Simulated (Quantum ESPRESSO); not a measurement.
# How the atoms sit in RhTe

RhTe in the hexagonal space group P6₃/mmc, a = 4.032 Å and c = 5.611 Å. Cell and atoms were relaxed with PBEsol in Quantum ESPRESSO.

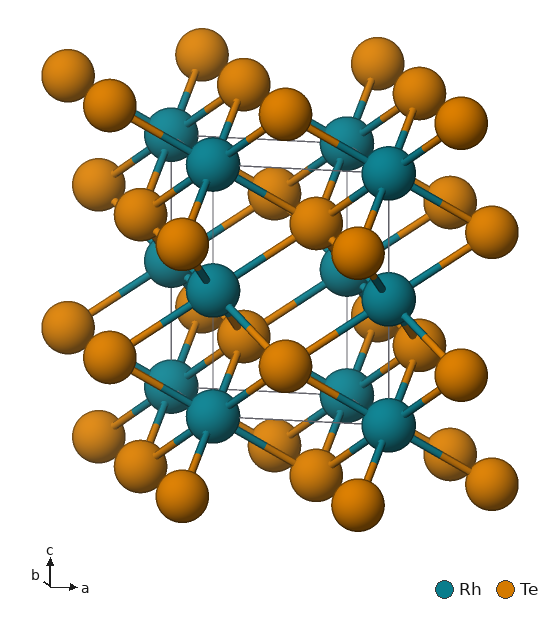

Thin lines mark the conventional cell. Atoms beyond the cell are drawn where they complete the neighbours of those inside.

Each Rh has six Te neighbours, 2.72 Å away, at the corners of a distorted octahedron. The RhTe₆ octahedra share faces, edges and corners with one another. Each Te is bound to six Rh. Taken together, the bonds run through the whole crystal in three dimensions.

With 2 formula units in a cell of 79.0 Å³ the density is 9.69 g/cm³.

Run time: 2.2 min on 4 MPI ranks of Arm Neoverse V1, shared host (Quantum ESPRESSO's pw.x, cell relaxation, PBEsol, TeRh, 4 atoms, k-mesh 9×9×6, cutoff 612.3 eV).

[This study's Quantum ESPRESSO runs used version 7.5.]
